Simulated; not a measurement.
# Gd2CCl2: parallel and opposed starts

Wanted: the moments of Gd2CCl2 and the energy of each order that was tried.

Program: an electronic-structure code. Level of theory: PBEsol with U = 6 eV on Gd f; plane-wave spin-polarised DFT, collinear, default PAW files, self-consistent single point. Results are calculated unless marked as measured.

In doubt: warnings of the run leave room for a lower electronic state (step 4), so energies may not be the lowest and differences between runs may mislead.

### Step 1. The starting structure

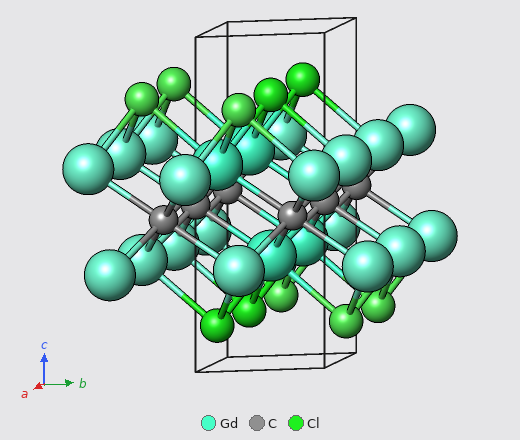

The cell as given, slightly off an axis (gadolinium teal, carbon grey, chlorine green). 2×1×1 cells are drawn. Some periodic images of atoms are drawn too.

### Step 2. Order 1, typed as ferro ++

A self-consistent run from these starting moments shows which magnetic state they lead to.

All moments start parallel, the simplest order.

The input, input.yaml:

```yaml
crystal:
  lattice:
    - [3.7633, 0.0, 0.0]
    - [-1.88165, 3.2591134021, 0.0]
    - [0.0, 0.0, 9.4593]
  atoms:
    - { symbol: Gd, position: [0.3333333333, 0.6666666667, 0.35475], spin: 7.0 }
    - { symbol: Gd, position: [0.6666666667, 0.3333333333, 0.64525], spin: 7.0 }
    - { symbol: C, position: [0.0, 0.0, 0.5] }
    - { symbol: Cl, position: [0.3333333333, 0.6666666667, 0.8343] }
    - { symbol: Cl, position: [0.6666666667, 0.3333333333, 0.1657] }
magnetization:
  spin_polarized: true
kpoints:
  mp_grid: { grid: [8, 8, 4] }
hamiltonian:
  xc: pbesol
  hubbard:
    sites: [{ species: Gd, l: f, u_eff: 6.0 }]
    projectors: ortho-atomic
scf:
  occupations: { method: fermi_dirac, width: 0.05 }
checkpoint:
  write: ground.run
  compress: false
  write_wavefunctions: false
  write_every: 100000
```

Started as:

```console
$ dft run input.yaml --threads 8 --pin off --max-ram 15360MiB --backend cpu --events-out ev --progress --plain --runs-dir out
```

Numbers of over 12 decimals in the logs are rounded to 6 here.

Log:

```text
Engine: dft, x86_64-unknown-linux-gnu
Pseudopotentials: kind: paw
Pseudopotential: Gd, paw, valence charge 18, recommended cutoff 420 eV (normal), Gd.paw
Pseudopotential: C, paw, valence charge 4, recommended cutoff 420 eV (normal), C.paw
Pseudopotential: Cl, paw, valence charge 7, recommended cutoff 420 eV (normal), Cl.paw
Functional definition: PBEsol
  exchange = pbesol_x
  correlation = pbesol_c
Crystal: 5 atoms, lattice volume = 116.019 Å³
Basis set: ecut = 420 eV, 2251 PW (Γ)
Bands: 41, of which v1, the nominal top of the filled ones, is band 27 counted from 1 (26 counted from 0)
Symmetry: 12 space group operations
Space group: P-3m1 (ITA 164), of the structure as read, at distance tolerance 4.9e-5 Å
Magnetic group: BNS 164.85 (UNI 1315), of the structure as read, at distance tolerance 4.9e-5 Å
k-points: 35 of 256
Non-local potential: Gd, projectors of the file, l = 0: 3, l = 1: 2, l = 2: 2, l = 3: 3
Non-local potential: C, projectors of the file, l = 0: 2, l = 1: 2, l = 2: 1
Non-local potential: Cl, projectors of the file, l = 0: 2, l = 1: 2, l = 2: 2
PAW form: soft (Blöchl's): semilocal exchange-correlation on the pseudo side does not see the compensation charge
PAW frozen core: Gd, regenerated for the run's functional, and the local potential with it (the file was generated under x = pbe(κ = 0.804, μ = 0.219515), c = pbe(β = 0.066725))
PAW frozen core: C, regenerated for the run's functional, and the local potential with it (the file was generated under x = pbe(κ = 0.804, μ = 0.219515), c = pbe(β = 0.066725))
PAW frozen core: Cl, regenerated for the run's functional, and the local potential with it (the file was generated under x = pbe(κ = 0.804, μ = 0.219515), c = pbe(β = 0.066725))
PAW one-centre angular grid: Gd, 590 points (default); XC on 64 Gauss nodes
PAW one-centre angular grid: C, 110 points (default); XC on 64 Gauss nodes
PAW one-centre angular grid: Cl, 110 points (default); XC on 64 Gauss nodes
Initial density: superposition of atomic densities (chi_scale 0.1, normalization cell, long waves kept whole (reshape's long-wave potential 2.06 eV rms))
Starting moments: Σ|m| = 14 μB on 2 of 5 sites
Initial wavefunctions: pseudopotential atomic-orbital guess
Functional: x = pbesol(κ = 0.804, μ = 0.123457), c = pbesol(β = 0.046)
SCF iter   1: F=—  HF=-20881.220343 eV  |F-HF|=—  |Δ(HF+E_count)|=         —  Δρ=1.37e-1 (↑1.37e-1 ↓1.34e-1)  dr2=6.87e2  dr2_m=2.30e-1  M=14.458 μB ∫|m|=14.478 μB  β_m=0.30  ethr=3.10e-3  ⟨swp⟩=8.0  Hψ=14116  notcnv=0
Mixer restart at iter 1: flushing history
preconditioner: auto → Kerker (q_TF=auto, 2.402 Å⁻¹)  [metal: Δε(μ)=0.012 eV  Ē_g=8.837 eV  σ=0.050 eV  W_gap=0.06  n_scr=36 (ndim 8)  ℏωp=21.3 eV  f_vac=0.057  D(μ)=5.71/eV (n_scr^D=50)]
spin=Collinear: Kerker preconditioning applied to the charge; magnetization (m = ρ↑ − ρ↓) channel mixes plain (no charge-response kernel on spin).
SCF iter   2: F=—  HF=-20845.521186 eV  |F-HF|=—  |Δ(HF+E_count)|=    3.57e1  Δρ=5.67e-2 (↑5.47e-2 ↓5.67e-2)  dr2=1.56e2  dr2_m=2.07e-1  M=13.931 μB ∫|m|=14.153 μB  β_m=0.40  ethr=3.10e-3  ⟨swp⟩=4.6  Hψ=8794  notcnv=0  defer=55
SCF iter   3: F=—  HF=-20836.262521 eV  |F-HF|=—  |Δ(HF+E_count)|=    9.26e0  Δρ=2.91e-2 (↑2.56e-2 ↓2.91e-2)  dr2=2.61e1  dr2_m=2.14e-1  M=13.999 μB ∫|m|=14.326 μB  β_m=0.53  ethr=3.10e-3  ⟨swp⟩=4.9  Hψ=7354  notcnv=0  defer=118
SCF iter   4: F=—  HF=-20833.729620 eV  |F-HF|=—  |Δ(HF+E_count)|=    2.53e0  Δρ=1.48e-2 (↑1.38e-2 ↓1.48e-2)  dr2=1.06e1  dr2_m=6.70e-3  M=14.000 μB ∫|m|=14.488 μB  β_m=0.59  ethr=3.10e-3  ⟨swp⟩=3.6  Hψ=6464  notcnv=0  defer=155
SCF iter   5: F=—  HF=-20831.861400 eV  |F-HF|=—  |Δ(HF+E_count)|=    1.87e0  Δρ=1.14e-2 (↑9.93e-3 ↓1.14e-2)  dr2=3.57e0  dr2_m=2.07e-2  M=14.000 μB ∫|m|=14.543 μB  β_m=0.79  ethr=3.10e-3  ⟨swp⟩=4.3  Hψ=6635  notcnv=0  defer=160
SCF iter   6: F=—  HF=-20831.466381 eV  |F-HF|=—  |Δ(HF+E_count)|=   3.95e-1  Δρ=5.49e-3 (↑5.49e-3 ↓4.80e-3)  dr2=1.25e0  dr2_m=1.29e-3  M=14.000 μB ∫|m|=14.497 μB  β_m=0.83  ethr=3.10e-3  ⟨swp⟩=4.5  Hψ=5700  notcnv=0  defer=156
SCF iter   7: F=—  HF=-20831.260915 eV  |F-HF|=—  |Δ(HF+E_count)|=   2.05e-1  Δρ=3.50e-3 (↑3.27e-3 ↓3.50e-3)  dr2=2.31e-1  dr2_m=3.93e-4  M=14.001 μB ∫|m|=14.493 μB  β_m=0.83  ethr=2.32e-3  ⟨swp⟩=4.7  Hψ=5448  notcnv=0  defer=153
SCF iter   8: F=—  HF=-20831.238415 eV  |F-HF|=—  |Δ(HF+E_count)|=         —  Δρ=1.89e-3 (↑1.89e-3 ↓1.61e-3)  dr2=6.98e-2  dr2_m=1.35e-4  M=14.000 μB ∫|m|=14.474 μB  β_m=0.83  ethr=4.28e-4  ⟨swp⟩=4.2  Hψ=5676  notcnv=0  defer=155
Mixer restart at iter 8: flushing history
SCF iter   9: F=—  HF=-20831.233450 eV  |F-HF|=—  |Δ(HF+E_count)|=   4.97e-3  Δρ=1.04e-3 (↑1.04e-3 ↓9.44e-4)  dr2=2.61e-2  dr2_m=6.21e-5  M=14.001 μB ∫|m|=14.468 μB  β_m=0.91  ethr=1.29e-4  ⟨swp⟩=3.9  Hψ=5152  notcnv=0  defer=156
SCF iter  10: F=—  HF=-20831.232343 eV  |F-HF|=—  |Δ(HF+E_count)|=   1.11e-3  Δρ=7.07e-4 (↑7.07e-4 ↓5.49e-4)  dr2=1.56e-2  dr2_m=5.49e-5  M=14.001 μB ∫|m|=14.466 μB  β_m=0.82  ethr=4.83e-5  ⟨swp⟩=2.4  Hψ=4762  notcnv=0  defer=155
SCF iter  11: F=—  HF=-20831.230468 eV  |F-HF|=—  |Δ(HF+E_count)|=   1.88e-3  Δρ=3.36e-4 (↑3.32e-4 ↓3.36e-4)  dr2=3.95e-3  dr2_m=5.77e-6  M=14.001 μB ∫|m|=14.463 μB  β_m=0.87  ethr=2.90e-5  ⟨swp⟩=4.5  Hψ=6145  notcnv=0  defer=155
SCF iter  12: F=—  HF=-20831.230030 eV  |F-HF|=—  |Δ(HF+E_count)|=   4.38e-4  Δρ=3.07e-4 (↑3.07e-4 ↓2.49e-4)  dr2=1.18e-3  dr2_m=4.24e-6  M=14.001 μB ∫|m|=14.463 μB  β_m=0.91  ethr=7.32e-6  ⟨swp⟩=2.1  Hψ=4751  notcnv=0  defer=155
SCF iter  13: F=—  HF=-20831.229894 eV  |F-HF|=—  |Δ(HF+E_count)|=   1.37e-4  Δρ=1.02e-4 (↑9.51e-5 ↓1.02e-4)  dr2=1.24e-4  dr2_m=8.36e-7  M=14.001 μB ∫|m|=14.463 μB  β_m=0.95  ethr=2.18e-6  ⟨swp⟩=2.0  Hψ=4679  notcnv=0  defer=155
SCF iter  14: F=—  HF=-20831.229892 eV  |F-HF|=—  |Δ(HF+E_count)|=   1.45e-6  Δρ=2.97e-5 (↑2.90e-5 ↓2.97e-5)  dr2=1.13e-5  dr2_m=2.29e-8  M=14.001 μB ∫|m|=14.464 μB  β_m=0.98  ethr=2.30e-7  ⟨swp⟩=2.0  Hψ=4205  notcnv=0  defer=155
SCF iter  15: F=—  HF=-20831.229896 eV  |F-HF|=—  |Δ(HF+E_count)|=   3.92e-6  Δρ=1.19e-5 (↑1.06e-5 ↓1.19e-5)  dr2=1.44e-6  dr2_m=6.35e-9  M=14.001 μB ∫|m|=14.464 μB  β_m=0.99  ethr=2.09e-8  ⟨swp⟩=2.2  Hψ=3958  notcnv=0  defer=155
SCF iter  16: F=—  HF=-20831.229897 eV  |F-HF|=—  |Δ(HF+E_count)|=   4.85e-7  Δρ=3.46e-6 (↑3.26e-6 ↓3.46e-6)  dr2=1.19e-7  dr2_m=3.56e-10  M=14.001 μB ∫|m|=14.464 μB  β_m=0.99  ethr=2.66e-9  ⟨swp⟩=2.1  Hψ=4277  notcnv=0  defer=155
SCF iter  17: F=-20831.229897 eV  HF=-20831.229897 eV  |F-HF|=1.02e-8  |Δ(HF+E_count)|=   5.33e-8  Δρ=1.59e-6 (↑1.59e-6 ↓1.59e-6)  dr2=2.48e-8  dr2_m=3.88e-11  M=14.001 μB ∫|m|=14.464 μB  ethr=1.85e-10  ⟨swp⟩=11.7  Hψ=16168  notcnv=0
SCF 1 converged in 17 iterations: F = -20831.229897 eV  dr2 = 2.48e-8
  greatest PAW one-centre occupation: 0.998 electrons in one spin orbital (limit 2), on the Gd atom at site 1 (counted from 0), in its partial waves of l = 0
SCF converged after 17 iterations
Magnetization: 14.0011 μB (34.0006 up, 19.9994 down)
Absolute magnetization: 14.4638 μB (∫|ρ↑−ρ↓|, with the PAW one-centre terms)
Spin contamination: 0.0329 ħ² per cell (⟨S²⟩ above its minimum at these occupations)
Per-site moments (μB) at R_I (Å): [(6.949079, 1.060421), (6.949079, 1.060421), (-0.166538, 1.060421), (-0.025042, 1.160787), (-0.025042, 1.160787)]
Free energy (F): -20831.229897 eV
Harris-Foulkes:  -20831.229897 eV  (|F-HF|=1.02e-8)
Internal energy: -20831.229199 eV  (E = F + TS)
E sigma→0 (E₀):  -20831.229548 eV
Entropy (-TS):   -0.000698 eV (-0.140 meV/atom)
Fermi energy:    8.398079 eV
--- Per-component energies (eV) ---
  E_band       = -191.618470
  E_kinetic    = 1217.540065
  E_local      = -6798.323059  (includes V_loc(G=0)·N_el)
  E_nonlocal   = 659.013565
  E_hartree    = 2894.226282
  E_xc         = -725.272799
  E_vxc        = -809.784059  (∫ρ·V_xc dr)
  E_hubbard    = 0.270070  (on-site DFT+U / exact-exchange correction)
  E_vhub       = -41.635525  (the Hubbard potential's part of the band-sum identity)
  E_paw        = -14067.751322  (= ΣΔE_a)
  E_vpaw       = -206.881959  (= ΣTr[D̂ρ^β])
  E_aug_tail   = 0.000196  (compensation charges beyond the density's cutoff)
  E_ewald      = -4012.432502
  E_core_change = 1.500306  (= ΣΔE_core)
  E_smearing   = -0.000698  (= −TS)
  E_closure    = 0.000000  (closes the sum)
  Σ components = -20831.229897   (vs F -20831.229897, Δ=0.00e0)
Occupation matrices written to <dir>
```

Wall time 9 s (8 threads of Intel Xeon at 2.70GHz, shared host); peak memory 0.83 GiB.

Site moment by atom:

```
atom  site moment (μB)
 Gd1              6.95
 Gd2              6.95
  C3             -0.17
 Cl4             -0.03
 Cl5             -0.03
```

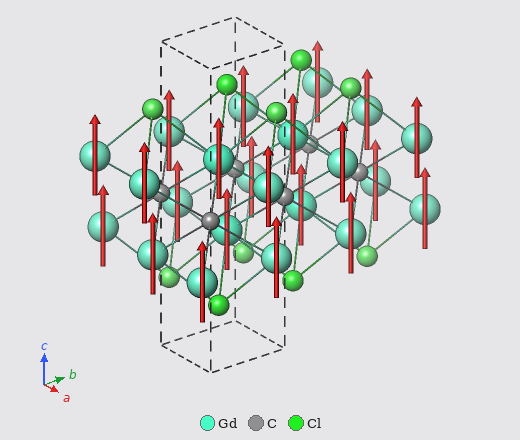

Site moment as arrows, the longest 6.95 μB. Up and down stand for the sign. Arrows give size and sign along the axis of quantisation, drawn up and down the page. 1×2×1 cells are drawn. Some periodic images of atoms are drawn too.

The run ends ferromagnetic, with moments up to 6.95 μB.

### Step 3. Order 2, typed as antiferro +−

Opposed moments come next; the k mesh has the same density, so that energies compare.

input.yaml: that of step 2 with these lines changed.

```diff
@@ -7,3 +7,3 @@
     - { symbol: Gd, position: [0.3333333333, 0.6666666667, 0.35475], spin: 7.0 }
-    - { symbol: Gd, position: [0.6666666667, 0.3333333333, 0.64525], spin: 7.0 }
+    - { symbol: Gd, position: [0.6666666667, 0.3333333333, 0.64525], spin: -7.0 }
     - { symbol: C, position: [0.0, 0.0, 0.5] }
```

Log:

```text
[...]
Crystal: 5 atoms, lattice volume = 116.019 Å³
Basis set: ecut = 420 eV, 2251 PW (Γ)
Bands: 41, of which v1, the nominal top of the filled ones, is band 27 counted from 1 (26 counted from 0)
Symmetry: 6 space group operations
[...]
k-points: 35 of 256 (time reversal used)
[...]
Starting moments: Σ|m| = 14 μB on 2 of 5 sites
Starting magnetic order: antiferromagnet; an inversion exchanges its spin sublattices: spin-degenerate at every k-point
[...]
SCF iter   1: F=—  HF=-20881.308462 eV  |F-HF|=—  |Δ(HF+E_count)|=         —  Δρ=1.35e-1 (↑1.35e-1 ↓1.35e-1)  dr2=6.85e2  dr2_m=2.35e-1  M=-0.000 μB ∫|m|=14.603 μB  β_m=0.30  ethr=3.10e-3  ⟨swp⟩=7.9  Hψ=14677  notcnv=0  defer=10
[...]
SCF iter  16: F=-20831.233285 eV  HF=-20831.233285 eV  |F-HF|=3.83e-9  |Δ(HF+E_count)|=   4.09e-8  Δρ=1.07e-6 (↑1.05e-6 ↓1.07e-6)  dr2=1.05e-8  dr2_m=1.75e-11  M=-0.000 μB ∫|m|=14.380 μB  ethr=1.68e-10  ⟨swp⟩=3.0  Hψ=5598  notcnv=0
SCF 1 converged in 16 iterations: F = -20831.233285 eV  dr2 = 1.05e-8
[...]
SCF converged after 16 iterations
Magnetization: -0.0000 μB (27.0000 up, 27.0000 down)
Absolute magnetization: 14.3804 μB (∫|ρ↑−ρ↓|, with the PAW one-centre terms)
[...]
Per-site moments (μB) at R_I (Å): [(6.961488, 1.060421), (-6.961488, 1.060421), (4.151113679275433e-7, 1.060421), (0.018443, 1.160787), (-0.018444, 1.160787)]
Free energy (F): -20831.233285 eV
[...]
Internal energy: -20831.233200 eV  (E = F + TS)
E sigma→0 (E₀):  -20831.233243 eV
Entropy (-TS):   -0.000085 eV (-0.017 meV/atom)
Fermi energy:    8.508481 eV
[...]
Occupation matrices written to <dir>
```

It took 12 s on 8 threads; peak memory 0.76 GiB; 70 s of CPU time.

Site moment by atom:

```
atom  site moment (μB)
 Gd1              6.96
 Gd2             -6.96
  C3              0.00
 Cl4              0.02
 Cl5             -0.02
```

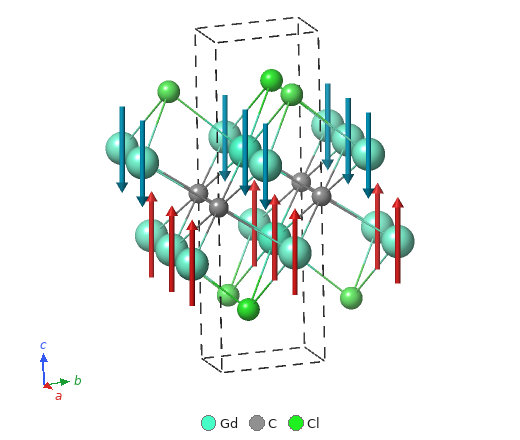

Site moment as arrows, the longest 6.96 μB. Up and down stand for the sign. Arrows give size and sign along the axis of quantisation, drawn up and down the page. The two directions have two colours. Some periodic images of atoms are drawn too.

The run ends antiferromagnetic, with moments up to 6.96 μB, 0.678 meV an atom below the first run in free energy.

### Step 4. Order 3, typed as antiferro q=(0,1/2,0) +−−+

Wavevectors q are in fractions of the reciprocal vectors of the first cell as typed.

This order needs a doubled cell of 10 atoms.

input.yaml, the sections that differ from step 3:

```yaml
crystal:
  lattice:
    - [3.7633, 0.0, 0.0]
    - [-3.7633, 6.5182268042, 0.0]
    - [0.0, 0.0, 9.4593]
  atoms:
    - { symbol: Gd, position: [0.3333333333, 0.3333333334, 0.35475], spin: 7.0 }
    - { symbol: Gd, position: [0.3333333333, 0.8333333333, 0.35475], spin: -7.0 }
    - { symbol: Gd, position: [0.6666666667, 0.1666666666, 0.64525], spin: -7.0 }
    - { symbol: Gd, position: [0.6666666667, 0.6666666666, 0.64525], spin: 7.0 }
    - { symbol: C, position: [0.0, 0.0, 0.5] }
    - { symbol: C, position: [0.0, 0.5, 0.5] }
    - { symbol: Cl, position: [0.3333333333, 0.3333333334, 0.8343] }
    - { symbol: Cl, position: [0.3333333333, 0.8333333333, 0.8343] }
    - { symbol: Cl, position: [0.6666666667, 0.1666666666, 0.1657] }
    - { symbol: Cl, position: [0.6666666667, 0.6666666666, 0.1657] }
kpoints:
  mp_grid: { grid: [8, 4, 4] }
# magnetization, hamiltonian, scf, checkpoint: as in step 3
```

Log:

```text
[...]
Crystal: 10 atoms, lattice volume = 232.037 Å³
Basis set: ecut = 420 eV, 4523 PW (Γ)
Bands: 82, of which v1, the nominal top of the filled ones, is band 54 counted from 1 (53 counted from 0)
Symmetry: 4 space group operations
[...]
k-points: 46 of 128
[...]
Free energy (F): -41662.455680 eV
[...]
Internal energy: -41662.455356 eV  (E = F + TS)
E sigma→0 (E₀):  -41662.455518 eV
Entropy (-TS):   -0.000324 eV (-0.032 meV/atom)
Fermi energy:    8.530870 eV
[...]
Occupation matrices written to <dir>
[key lines of the parts left out:]
SCF converged after 19 iterations (12 of them in the search for the orbital order of the open f shells)
Magnetization: -0.0000 μB (54.0000 up, 54.0000 down)
```

The job ended after 78 s (8 threads; peak memory 2.1 GiB).

Site moment by atom:

```
atom  site moment (μB)
 Gd1              6.95
 Gd2             -6.95
 Gd3             -6.95
 Gd4              6.95
  C5              0.05
  C6             -0.05
 Cl7              0.01
 Cl8             -0.01
 Cl9             -0.01
Cl10              0.01
```

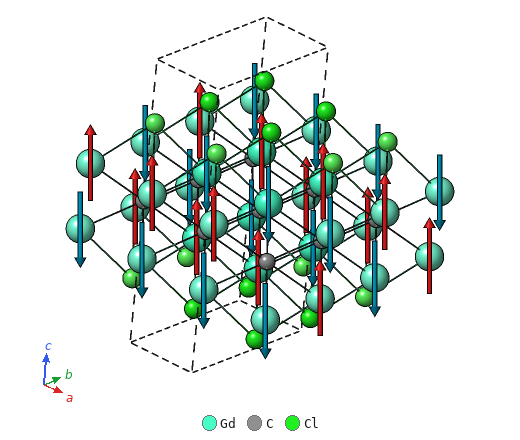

Site moment as arrows, the longest 6.95 μB. Up and down stand for the sign. Arrows give size and sign along the axis of quantisation, drawn up and down the page. The two directions have two colours. 2×1×1 cells are drawn. Some periodic images of atoms are drawn too.

The run ends antiferromagnetic, with moments up to 6.95 μB, 0.411 meV an atom above the first run in free energy.

### Step 5. Run 4 (antiferro q=(0,1/2,0) +−+−)

A self-consistent run from these starting moments shows which magnetic state they lead to.

This order needs a doubled cell of 10 atoms.

input.yaml: that of step 4 with these lines changed.

```diff
@@ -8,4 +8,4 @@
     - { symbol: Gd, position: [0.3333333333, 0.8333333333, 0.35475], spin: -7.0 }
-    - { symbol: Gd, position: [0.6666666667, 0.1666666666, 0.64525], spin: -7.0 }
-    - { symbol: Gd, position: [0.6666666667, 0.6666666666, 0.64525], spin: 7.0 }
+    - { symbol: Gd, position: [0.6666666667, 0.1666666666, 0.64525], spin: 7.0 }
+    - { symbol: Gd, position: [0.6666666667, 0.6666666666, 0.64525], spin: -7.0 }
     - { symbol: C, position: [0.0, 0.0, 0.5] }
```

Log:

```text
[...]
Crystal: 10 atoms, lattice volume = 232.037 Å³
Basis set: ecut = 420 eV, 4523 PW (Γ)
Bands: 82, of which v1, the nominal top of the filled ones, is band 54 counted from 1 (53 counted from 0)
[... 1 set-up line as in the run before ...]
[...]
k-points: 46 of 128
[...]
Free energy (F): -41662.473105 eV
[...]
Internal energy: -41662.472936 eV  (E = F + TS)
E sigma→0 (E₀):  -41662.473020 eV
Entropy (-TS):   -0.000169 eV (-0.017 meV/atom)
Fermi energy:    8.510246 eV
[...]
Occupation matrices written to <dir>
[key lines of the parts left out:]
SCF converged after 19 iterations (12 of them in the search for the orbital order of the open f shells)
Magnetization: -0.0000 μB (54.0000 up, 54.0000 down)
```

Elapsed: 77 s, on 8 threads; peak memory 2.1 GiB; 8.5 min of CPU time.

The run ends antiferromagnetic, with moments up to 6.96 μB, 1.33 meV an atom below the first run in free energy.

### Step 6. The states side by side

Lowest of the starts tried; no proof of the ground state. Ranking, by row:

```
               typed order        final state  order kept  energy over the lowest (meV an atom)  energy (meV a magnetic atom)  largest moment (μB)  net moment (μB a cell)  atoms
antiferro q=(0,1/2,0) +-+-  antiferromagnetic         yes                                     0                             0                6.963                       0     10
              antiferro +-  antiferromagnetic         yes                                 0.653                         1.634                6.961                       0      5
                  ferro ++      ferromagnetic         yes                                 1.331                         3.328                6.949                      14      5
antiferro q=(0,1/2,0) +--+  antiferromagnetic         yes                                 1.742                         4.356                6.954                       0     10
```

### Step 7. Check by the couplings

Couplings from a run on the lowest state (constrained moments), the nearest shells, then any above a tenth of the largest J:

```
 pair  distance (Å)  mean J (meV)  range within the shell (meV)
Gd–Gd          3.50         0.351                         0.053
Gd–Gd          3.76       -0.0108                         0.040
Gd–Gd          5.14        -0.573                             0
Gd–Gd          6.37        0.0198                             0
Gd–Gd          6.52      -0.00557                             0
Gd–Gd          7.05       -1.4e-4                             0
Gd–Gd          7.53       -0.0197                             0
Gd–Gd          8.00       -4.2e-4                             0
```

With E = −Σ J e·e over ordered pairs, summed pair by pair out to 11.21 Å, the orders cost (meV a magnetic atom):

```
               typed order  self-consistent  from the couplings
antiferro q=(0,1/2,0) +-+-              0.0                 0.0
              antiferro +-              1.6                 1.6
                  ferro ++              3.3                 3.1
antiferro q=(0,1/2,0) +--+              4.4                 4.3
```

### Step 8. Results

```yaml
lowest_state_found: antiferromagnetic (typed antiferro q=(0,1/2,0) +−+−)
largest_site_moment_in_that_state: 6.96 μB
net_moment_a_cell_in_that_state: 0 μB
next_state: antiferromagnetic, 1.63 meV a magnetic atom higher
```

Of the runs that finished, the antiferromagnetic state from the start «antiferro q=(0,1/2,0) +−+−» lies lowest, with moments up to 6.96 μB, 1.6 meV a magnetic atom below the next, another antiferromagnetic state. The two lowest states lie so close that the mesh, the functional or spin–orbit coupling could swap them. The moments on Gd change by no more than 1 % between the orders, so they keep their size. The couplings rank the orders as the self-consistent runs do; the largest miss is 0.191 meV, on an order at 3.33 meV.

To bear in mind: Only 4 distinct collinear end states were compared; further patterns, canted and longer-period orders are not in the ranking. The cell is a database entry; whether it is the phase that this substance takes at low temperature was not checked, so the results belong to this structure alone. The 4f shell is half filled, so it carries no orbital moment to first order.

[Logs and program files are shortened in this print: banners, set-up blocks, solver, clock and traceback lines can be left out without a mark of their own.]

[Logs are printed without paths, hosts, clocks, repeated set-up lines and the standing remarks that a program may print on its own settings, such as how far it seeks lower states.]

[Hosts, paths, dates, database ids (printed as entryN), source tags and the programs' standing remarks are cut or masked in the printed files.]

[Where a cell is said to come from a database of computed structures, the database is the Materials Project.]
